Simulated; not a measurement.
# CuH₆NSi₂: one molecule under many settings

Aim: run CuH₆NSi₂ under a spread of inputs, and see what each costs and gives.

Program: an electronic-structure code, Gaussian basis. Level of theory: the settings change from run to run. These are calculated values, not measurements.

### Step 1. The relaxed structure

An earlier PBE0-D4 in a triple-zeta def2 set relaxation fixed the geometry.

SMILES `[SiH3][N]([SiH3])[Cu]`, 10 atoms, charge 0, spin multiplicity 1.

Atoms are counted from 1 here; the program's logs count them from 0.

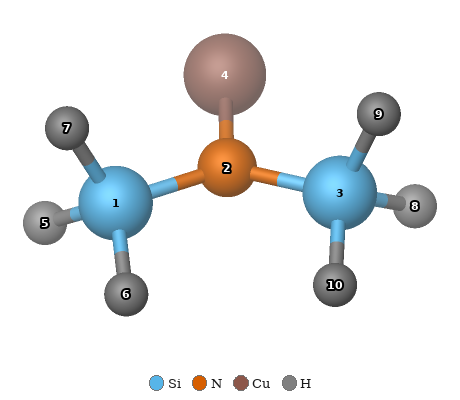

The geometry (silicon blue, nitrogen orange, copper brown, hydrogen grey); atoms are numbered from 1 in the order of the file.

### Step 2. wB97X-V/cc-pVTZ-DK

This run has atoms shaken by 0.15 Å, a point charge of -1.00 e beside it.

File in.yaml:

```yaml
crystal:
  periodic: [false, false, false]
  atoms:
    - {symbol: Si, position_ang: [-0.309671, 1.394709, -0.726949]}
    - {symbol: N, position_ang: [-0.315801, -0.531257, -0.275524]}
    - {symbol: Si, position_ang: [0.287986, -1.136161, 0.741961]}
    - {symbol: Cu, position_ang: [-0.726741, -1.466275, -1.717778]}
    - {symbol: H, position_ang: [-1.594451, 1.970530, -1.529324]}
    - {symbol: H, position_ang: [-0.654227, 2.183660, 0.257448]}
    - {symbol: H, position_ang: [0.738726, 2.094819, -1.389611]}
    - {symbol: H, position_ang: [-0.472559, -2.176817, 1.423418]}
    - {symbol: H, position_ang: [1.892638, -1.605408, 0.923679]}
    - {symbol: H, position_ang: [0.351544, -0.276444, 2.305266]}
basis:
  gaussian: {orbitals: cc-pVTZ-DK, point_charges: [{charge: -1.00, position_ang: [6.115, -0.654, 0.689]}]}
hamiltonian: {xc: {name: wB97X-V}}
```

Run with:

```bash
$ dft run in.yaml --threads 4 --pin off --events-out ev --progress --plain --max-ram 10444MiB
```

The log of the run:

```text
Functional definition: wB97X-V
  name "wB97X-V"
  cite "Mardirossian & Head-Gordon, Phys. Chem. Chem. Phys. 16, 9904 (2014) doi:10.1039/C3CP54374A"
  cite "Becke, J. Chem. Phys. 107, 8554 (1997) doi:10.1063/1.475007"
  cite "Vydrov & Van Voorhis, J. Chem. Phys. 133, 244103 (2010) doi:10.1063/1.3521275"
  parameter omega = 0.3/bohr
  parameter cx = 0.167
  parameter cx1 = 0.603
  parameter cx2 = 1.194
  parameter css0 = 0.556
  parameter css1 = -0.257
  parameter cos0 = 1.219
  parameter cos1 = -1.850
  parameter b = 6.0
  parameter c = 0.01
  exchange = spin_sum(e_x_unif_sr(omega)*poly(b97_u_x, 1 - cx, cx1, cx2)) + cx*exact_x_sr(omega) + exact_x_lr(omega)
  correlation = spin_sum(e_c_pw_same_spin*poly(b97_u_same, css0, css1))
      + integral(e_c_pw_opposite_spin*poly(b97_u_opposite, cos0, cos1)) + vv10(b, c)
1666 factors; their error is unknown
314 factors; integrals over basis functions are off by at most 4.5e-5 eV
mean field evaluation 1: about -62386.3204 eV, gradient 7.8e1 eV
mean field evaluation 2: about -62369.8141 eV, gradient 1.7e2 eV
mean field evaluation 4: about -62394.2614 eV, gradient 8.8e0 eV
mean field evaluation 8: about -62394.3763 eV, gradient 1.0e-1 eV
mean field evaluation 16: about -62394.5225 eV, gradient 7.9e-4 eV
mean field -62394.52246092 eV, -2292.9564079126 hartree, gradient 6.5e-5 eV, S^2 0.000000; 0 other end points of the search recorded, 0 dependent functions left out
reference -62394.52245823 eV, -2292.9564078137 hartree; 35, 35 occupied and 215, 215 virtual orbitals, 1666 factors
Total energy: -62394.52245823 eV, -2292.9564078137 hartree
Relativity: scalar
```

Wall time 13 s (4 threads of Arm Neoverse V2, shared host); peak memory 0.78 GiB.

### Step 3. PBE/def2-TZVPD

Set apart from the defaults: relativity set to scalar.

File in.yaml:

```yaml
crystal:
  periodic: [false, false, false]
  atoms:
    - {symbol: Si, position_ang: [-0.280175, 1.309821, -0.751951]}
    - {symbol: N, position_ang: [-0.208553, -0.361170, -0.397954]}
    - {symbol: Si, position_ang: [0.370112, -1.087607, 1.037347]}
    - {symbol: Cu, position_ang: [-0.501521, -1.494037, -1.809403]}
    - {symbol: H, position_ang: [-1.476340, 1.632719, -1.585806]}
    - {symbol: H, position_ang: [-0.361555, 2.097424, 0.512978]}
    - {symbol: H, position_ang: [0.898429, 1.820830, -1.517289]}
    - {symbol: H, position_ang: [-0.403699, -2.321984, 1.365859]}
    - {symbol: H, position_ang: [1.802367, -1.511976, 0.969993]}
    - {symbol: H, position_ang: [0.244135, -0.135121, 2.179228]}
basis:
  gaussian: {orbitals: def2-TZVPD}
hamiltonian: {xc: {name: PBE}, pseudopotentials: {relativity: scalar}}
output: {forces: true}
```

The command is unchanged.

The log of the run, shortened:

```text
Functional definition: PBE
  name "PBE"
  cite "Perdew, Burke & Ernzerhof, Phys. Rev. Lett. 77, 3865 (1996) doi:10.1103/PhysRevLett.77.3865"
  parent pbe
[...]
1504 factors; their error is unknown
[...]
mean field -62311.46622903 eV, -2289.9041476880 hartree, gradient 1.5e-5 eV, S^2 0.000000; 1 other end points of the search recorded, 0 dependent functions left out
[...]
reference -62311.46629396 eV, -2289.9041500743 hartree; 35, 35 occupied and 190, 190 virtual orbitals, 1504 factors
Total energy: -62311.46629396 eV, -2289.9041500743 hartree
Relativity: scalar
Atom 0 at    -0.280175     1.309821    -0.751951 Å, force    -0.063701     0.481059    -0.326128 eV/Å
Atom 1 at    -0.208553    -0.361170    -0.397954 Å, force    -0.256328    -0.503189    -0.581072 eV/Å
Atom 2 at     0.370112    -1.087607     1.037347 Å, force     0.183090    -0.428768     0.352880 eV/Å
Atom 3 at    -0.501521    -1.494037    -1.809403 Å, force     0.105423     0.337847     0.414384 eV/Å
Atom 4 at    -1.476340     1.632719    -1.585806 Å, force    -0.100928     0.029652    -0.043838 eV/Å
Atom 5 at    -0.361555     2.097424     0.512978 Å, force     0.001257    -0.000981     0.153472 eV/Å
Atom 6 at     0.898429     1.820830    -1.517289 Å, force     0.112464     0.038811    -0.047843 eV/Å
Atom 7 at    -0.403699    -2.321984     1.365859 Å, force    -0.071100    -0.080391     0.038325 eV/Å
Atom 8 at     1.802367    -1.511976     0.969993 Å, force     0.127114    -0.015154    -0.007557 eV/Å
Atom 9 at     0.244135    -0.135121     2.179228 Å, force    -0.037290     0.141115     0.047376 eV/Å
Dipole moment:    -0.160891    -0.473899    -0.576508 e Å
```

It took 4.4 s on 4 threads of Arm Neoverse V2, shared host; peak memory 0.34 GiB.

Largest force 0.810 eV/Å, dipole 3.67 D.

### Step 4. MP2/def2-TZVPD

Set apart from the defaults: atoms shaken by 0.15 Å.

File in.yaml:

```yaml
crystal:
  periodic: [false, false, false]
  atoms:
    - {symbol: Si, position_ang: [-0.463897, 1.480455, -0.653780]}
    - {symbol: N, position_ang: [-0.114927, -0.489425, -0.574500]}
    - {symbol: Si, position_ang: [0.343877, -1.172863, 1.316162]}
    - {symbol: Cu, position_ang: [-0.739574, -1.542386, -1.712625]}
    - {symbol: H, position_ang: [-1.602572, 1.878070, -1.583343]}
    - {symbol: H, position_ang: [-0.509936, 2.122193, 0.777137]}
    - {symbol: H, position_ang: [0.891066, 1.785056, -1.639937]}
    - {symbol: H, position_ang: [-0.220508, -2.196707, 1.348307]}
    - {symbol: H, position_ang: [1.884635, -1.744860, 0.961529]}
    - {symbol: H, position_ang: [0.297085, -0.195943, 2.257842]}
basis:
  gaussian: {orbitals: def2-TZVPD}
hamiltonian: {xc: {name: HF}}
correlation: {method: mp2}
output: {forces: true}
```

Same command.

The log of the run, shortened:

```text
Functional definition: HF
  name "HF"
  cite "Fock, Z. Phys. 61, 126 (1930) doi:10.1007/BF01340294"
  parent pbe
[...]
1693 factors; integrals over basis functions are off by at most 1.2e-3 eV
[...]
mean field -61895.44282809 eV, -2274.6155696944 hartree, gradient 3.4e-6 eV, S^2 0.000000; 0 other end points of the search recorded, 0 dependent functions left out
16 core orbitals not correlated, not the lowest: weight in the atoms' cores, before any rotation towards them, 1.000 or more for the frozen orbitals, at most 0.000 for the correlated occupied ones
reference -61895.44282809 eV, -2274.6155696944 hartree; 19, 19 occupied and 190, 190 virtual orbitals, 1693 factors
second order -32.39308953 eV of doubles, -0.00000000 eV of singles
[...]
Total energy: -61927.83591762 eV, -2275.8059937778 hartree
Atom 0 at    -0.463897     1.480455    -0.653780 Å, force     2.524244    -2.897570    -1.573181 eV/Å
Atom 1 at    -0.114927    -0.489425    -0.574500 Å, force     0.523905     3.932415     4.932793 eV/Å
Atom 2 at     0.343877    -1.172863     1.316162 Å, force     7.768885     7.706871    -7.669184 eV/Å
Atom 3 at    -0.739574    -1.542386    -1.712625 Å, force    -0.843817    -1.220051    -1.305828 eV/Å
Atom 4 at    -1.602572     1.878070    -1.583343 Å, force     0.295593    -0.153611     0.848086 eV/Å
Atom 5 at    -0.509936     2.122193     0.777137 Å, force     0.068738    -0.502365    -1.375463 eV/Å
Atom 6 at     0.891066     1.785056    -1.639937 Å, force    -1.925252     0.194723     1.789273 eV/Å
Atom 7 at    -0.220508    -2.196707     1.348307 Å, force    -6.246984   -10.081902     1.291624 eV/Å
Atom 8 at     1.884635    -1.744860     0.961529 Å, force    -1.882586     1.106260     0.968438 eV/Å
Atom 9 at     0.297085    -0.195943     2.257842 Å, force    -0.282726     1.915231     2.093442 eV/Å
Dipole moment:    -0.404823    -0.361163    -0.046965 e Å
```

It took 13 s on 4 threads of Arm Neoverse V2, shared host; peak memory 0.74 GiB.

Largest force 13.363 eV/Å, dipole 2.62 D.

### Step 5. LC-wPBE/def2-SVPD

This run has a grid of angular degree 11.

File in.yaml:

```yaml
crystal:
  periodic: [false, false, false]
  atoms:
    - {symbol: Si, position_ang: [-0.280175, 1.309821, -0.751951]}
    - {symbol: N, position_ang: [-0.208553, -0.361170, -0.397954]}
    - {symbol: Si, position_ang: [0.370112, -1.087607, 1.037347]}
    - {symbol: Cu, position_ang: [-0.501521, -1.494037, -1.809403]}
    - {symbol: H, position_ang: [-1.476340, 1.632719, -1.585806]}
    - {symbol: H, position_ang: [-0.361555, 2.097424, 0.512978]}
    - {symbol: H, position_ang: [0.898429, 1.820830, -1.517289]}
    - {symbol: H, position_ang: [-0.403699, -2.321984, 1.365859]}
    - {symbol: H, position_ang: [1.802367, -1.511976, 0.969993]}
    - {symbol: H, position_ang: [0.244135, -0.135121, 2.179228]}
basis:
  gaussian: {orbitals: def2-SVPD, final_grid: {core_spheres: 5, valence_spheres: 4, degree: 11}}
hamiltonian: {xc: {name: LC-wPBE}}
output: {forces: true}
```

Same command.

The log of the run, shortened:

```text
Functional definition: LC-wPBE
  name "LC-wPBE"
  cite "Vydrov & Scuseria, J. Chem. Phys. 125, 234109 (2006) doi:10.1063/1.2409292"
  cite "Heyd & Scuseria, J. Chem. Phys. 120, 7274 (2004) doi:10.1063/1.1668634"
  cite "Ernzerhof & Perdew, J. Chem. Phys. 109, 3313 (1998) doi:10.1063/1.476928"
  cite "Perdew, Burke & Ernzerhof, Phys. Rev. Lett. 77, 3865 (1996) doi:10.1103/PhysRevLett.77.3865"
  parent pbe
[...]
1415 factors; their error is unknown
645 factors; integrals over basis functions are off by at most 5.4e-5 eV
[...]
mean field -61960.25749354 eV, -2276.9974647165 hartree, gradient 6.3e-5 eV, S^2 0.000000; 0 other end points of the search recorded, 0 dependent functions left out
[...]
reference -61960.25749355 eV, -2276.9974647169 hartree; 35, 35 occupied and 115, 115 virtual orbitals, 1415 factors
Total energy: -61960.25749355 eV, -2276.9974647169 hartree
Atom 0 at    -0.280175     1.309821    -0.751951 Å, force    -0.025674     0.235183    -0.015348 eV/Å
Atom 1 at    -0.208553    -0.361170    -0.397954 Å, force    -0.108109    -0.325856    -0.397315 eV/Å
Atom 2 at     0.370112    -1.087607     1.037347 Å, force     0.058734    -0.075908     0.216780 eV/Å
Atom 3 at    -0.501521    -1.494037    -1.809403 Å, force     0.055149     0.120446     0.141364 eV/Å
Atom 4 at    -1.476340     1.632719    -1.585806 Å, force    -0.063738     0.048542    -0.052062 eV/Å
Atom 5 at    -0.361555     2.097424     0.512978 Å, force     0.002409     0.073328     0.031378 eV/Å
Atom 6 at     0.898429     1.820830    -1.517289 Å, force     0.039792     0.017322    -0.038732 eV/Å
Atom 7 at    -0.403699    -2.321984     1.365859 Å, force    -0.028946    -0.079831     0.043781 eV/Å
Atom 8 at     1.802367    -1.511976     0.969993 Å, force     0.051593    -0.026123    -0.006296 eV/Å
Atom 9 at     0.244135    -0.135121     2.179228 Å, force     0.018790     0.012897     0.076452 eV/Å
Dipole moment:    -0.214024    -0.702576    -0.863599 e Å
```

Wall time 2.2 s (4 threads of Arm Neoverse V2, shared host); peak memory 0.31 GiB.

Largest force 0.525 eV/Å, dipole 5.45 D.

### Step 6. PBE0-DH/def2-TZVPD

This run has multiplicity 3, density fitting with def2-universal-jkfit.

in.yaml, as its differences from that of step 5:

```diff
@@ -14,4 +14,5 @@
 basis:
-  gaussian: {orbitals: def2-SVPD, final_grid: {core_spheres: 5, valence_spheres: 4, degree: 11}}
-hamiltonian: {xc: {name: LC-wPBE}}
+  gaussian: {orbitals: def2-TZVPD, fitting: {mean_field: def2-universal-jkfit}}
+magnetization: {spin_polarized: true, initial_magnetization: 2}
+hamiltonian: {xc: {name: PBE0-DH}}
 output: {forces: true}
```

Same command.

The log of the run, shortened:

```text
Functional definition: PBE0-DH
  name "PBE0-DH"
  cite "Brémond & Adamo, J. Chem. Phys. 135, 024106 (2011) doi:10.1063/1.3604569"
  cite "Perdew, Burke & Ernzerhof, Phys. Rev. Lett. 77, 3865 (1996) doi:10.1103/PhysRevLett.77.3865"
[...]
705 factors; integrals over basis functions are off by at most 6.1e-1 eV
[...]
mean field -61961.23090997 eV, -2277.0332371105 hartree, gradient 2.2e-6 eV, S^2 2.003158; 8 other end points of the search recorded, 0 dependent functions left out
16 core orbitals not correlated, not the lowest: weight in the atoms' cores, before any rotation towards them, 1.000 or more for the frozen orbitals, at most 0.000 for the correlated occupied ones
reference -61961.23093995 eV, -2277.0332382122 hartree; 20, 18 occupied and 189, 191 virtual orbitals, 705 factors
second order -34.34566487 eV of doubles, -0.00000000 eV of singles
[...]
Atom 0 at    -0.280175     1.309821    -0.751951 Å, force     0.040231     0.509261     0.118623 eV/Å
Atom 1 at    -0.208553    -0.361170    -0.397954 Å, force     0.064174    -0.036737    -0.072573 eV/Å
Atom 2 at     0.370112    -1.087607     1.037347 Å, force     0.176593     0.006529     0.493786 eV/Å
Atom 3 at    -0.501521    -1.494037    -1.809403 Å, force    -0.127291    -0.179716    -0.194534 eV/Å
Atom 4 at    -1.476340     1.632719    -1.585806 Å, force     0.074227    -0.132822     0.041622 eV/Å
Atom 5 at    -0.361555     2.097424     0.512978 Å, force    -0.009796    -0.111618    -0.132049 eV/Å
Atom 6 at     0.898429     1.820830    -1.517289 Å, force    -0.086698    -0.106472     0.067961 eV/Å
Atom 7 at    -0.403699    -2.321984     1.365859 Å, force     0.012988     0.092923    -0.126819 eV/Å
Atom 8 at     1.802367    -1.511976     0.969993 Å, force    -0.131155     0.057528    -0.054415 eV/Å
Atom 9 at     0.244135    -0.135121     2.179228 Å, force    -0.013274    -0.098876    -0.141601 eV/Å
Dipole moment:    -0.049531    -0.130853    -0.157336 e Å
```

It took 71 s on 4 threads of Arm Neoverse V2, shared host; peak memory 1 GiB.

Largest force 0.524 eV/Å, dipole 1.01 D, ⟨S²⟩ 2.003.

### Step 7. r2SCAN/def2-TZVP

This run has charge +1, multiplicity 2, D3(BJ) with three-body dispersion.

in.yaml, as its differences from that of step 6:

```diff
@@ -14,5 +14,6 @@
 basis:
-  gaussian: {orbitals: def2-TZVPD, fitting: {mean_field: def2-universal-jkfit}}
-magnetization: {spin_polarized: true, initial_magnetization: 2}
-hamiltonian: {xc: {name: PBE0-DH}}
+  gaussian: {orbitals: def2-TZVP}
+total_charge: 1
+magnetization: {spin_polarized: true, initial_magnetization: 1}
+hamiltonian: {xc: {name: r2SCAN}, dispersion: d3bjatm}
 output: {forces: true}
```

Same command.

The log of the run, shortened:

```text
Functional definition: r2SCAN
  name "r2SCAN"
  cite "Furness, Kaplan, Ning, Perdew & Sun, J. Phys. Chem. Lett. 11, 8208 (2020) doi:10.1021/acs.jpclett.0c02405"
  cite "Furness, Kaplan, Ning, Perdew & Sun, J. Phys. Chem. Lett. 11, 9248 (2020) doi:10.1021/acs.jpclett.0c03077"
  parent r2scan
[...]
1376 factors; their error is unknown
[...]
mean field -61974.75611736 eV, -2277.5302793146 hartree, gradient 3.1e-5 eV, S^2 0.758942; 4 other end points of the search recorded, 0 dependent functions left out
[...]
reference -61974.75613708 eV, -2277.5302800392 hartree; 35, 34 occupied and 151, 152 virtual orbitals, 1376 factors
Total energy: -61974.82974222 eV, -2277.5329849781 hartree
Atom 0 at    -0.280175     1.309821    -0.751951 Å, force    -0.637889     2.427356     0.124527 eV/Å
Atom 1 at    -0.208553    -0.361170    -0.397954 Å, force     0.233577    -0.922056    -1.320285 eV/Å
Atom 2 at     0.370112    -1.087607     1.037347 Å, force     0.196442    -0.648029     2.419918 eV/Å
Atom 3 at    -0.501521    -1.494037    -1.809403 Å, force    -0.077672     0.001917     0.030804 eV/Å
Atom 4 at    -1.476340     1.632719    -1.585806 Å, force     0.099663    -0.335857    -0.017175 eV/Å
Atom 5 at    -0.361555     2.097424     0.512978 Å, force     0.077158    -0.272721    -0.096720 eV/Å
Atom 6 at     0.898429     1.820830    -1.517289 Å, force     0.140011    -0.462541    -0.034750 eV/Å
Atom 7 at    -0.403699    -2.321984     1.365859 Å, force    -0.016850     0.093529    -0.337641 eV/Å
Atom 8 at     1.802367    -1.511976     0.969993 Å, force    -0.017891     0.119541    -0.469200 eV/Å
Atom 9 at     0.244135    -0.135121     2.179228 Å, force     0.003453    -0.001139    -0.299479 eV/Å
Dipole moment:    -0.030672    -0.370918    -0.485836 e Å
```

Run time: 17 s. Hardware: 4 threads of Arm Neoverse V2, shared host; peak memory 0.41 GiB.

Largest force 2.513 eV/Å, ⟨S²⟩ 0.759.

### Step 8. r2SCANh/def2-SVPD

Options: atoms shaken by 0.08 Å.

File in.yaml:

```yaml
crystal:
  periodic: [false, false, false]
  atoms:
    - {symbol: Si, position_ang: [-0.319549, 1.354213, -0.895787]}
    - {symbol: N, position_ang: [-0.334426, -0.164329, -0.453365]}
    - {symbol: Si, position_ang: [0.266465, -1.127239, 1.034764]}
    - {symbol: Cu, position_ang: [-0.485481, -1.458372, -1.908791]}
    - {symbol: H, position_ang: [-1.631590, 1.696415, -1.606542]}
    - {symbol: H, position_ang: [-0.342022, 1.929015, 0.488603]}
    - {symbol: H, position_ang: [0.902149, 1.829953, -1.673578]}
    - {symbol: H, position_ang: [-0.349017, -2.263337, 1.399443]}
    - {symbol: H, position_ang: [1.937348, -1.516729, 0.888133]}
    - {symbol: H, position_ang: [0.439848, -0.213577, 2.261861]}
basis:
  gaussian: {orbitals: def2-SVPD}
hamiltonian: {xc: {name: r2SCANh}}
output: {forces: true}
```

Launched as before.

The log of the run, shortened:

```text
Functional definition: r2SCANh
  name "r2SCANh"
  cite "Bursch, Neugebauer, Ehlert & Grimme, J. Chem. Phys. 156, 134105 (2022) doi:10.1063/5.0086040"
  cite "Furness, Kaplan, Ning, Perdew & Sun, J. Phys. Chem. Lett. 11, 8208 (2020) doi:10.1021/acs.jpclett.0c02405"
  cite "Furness, Kaplan, Ning, Perdew & Sun, J. Phys. Chem. Lett. 11, 9248 (2020) doi:10.1021/acs.jpclett.0c03077"
  parent r2scan
[...]
1491 factors; integrals over basis functions are off by at most 9.7e-4 eV
[...]
mean field -61966.95848089 eV, -2277.2437214598 hartree, gradient 1.0e-5 eV, S^2 0.000000; 0 other end points of the search recorded, 0 dependent functions left out
[...]
reference -61966.95849990 eV, -2277.2437221583 hartree; 35, 35 occupied and 115, 115 virtual orbitals, 1491 factors
Total energy: -61966.95849990 eV, -2277.2437221583 hartree
Atom 0 at    -0.319549     1.354213    -0.895787 Å, force    -0.306248     4.587394    -0.570602 eV/Å
Atom 1 at    -0.334426    -0.164329    -0.453365 Å, force     0.587091    -8.707124     2.058270 eV/Å
Atom 2 at     0.266465    -1.127239     1.034764 Å, force     4.207438     4.907432    -2.410869 eV/Å
Atom 3 at    -0.485481    -1.458372    -1.908791 Å, force     0.145188     1.003300     1.212824 eV/Å
Atom 4 at    -1.631590     1.696415    -1.606542 Å, force     0.630982     0.179742    -0.042094 eV/Å
Atom 5 at    -0.342022     1.929015     0.488603 Å, force     0.089444     0.979597    -0.150597 eV/Å
Atom 6 at     0.902149     1.829953    -1.673578 Å, force    -0.465929     0.048283     0.046021 eV/Å
Atom 7 at    -0.349017    -2.263337     1.399443 Å, force    -2.019563    -2.986279     0.578697 eV/Å
Atom 8 at     1.937348    -1.516729     0.888133 Å, force    -2.317470     0.273479    -0.094295 eV/Å
Atom 9 at     0.439848    -0.213577     2.261861 Å, force    -0.550933    -0.285823    -0.627354 eV/Å
Dipole moment:    -0.249498    -0.817543    -0.734886 e Å
```

Wall time 5.5 s (4 threads of Arm Neoverse V2, shared host); peak memory 0.46 GiB.

Largest force 8.966 eV/Å, dipole 5.41 D.

(Continued in part 2 of 2.)
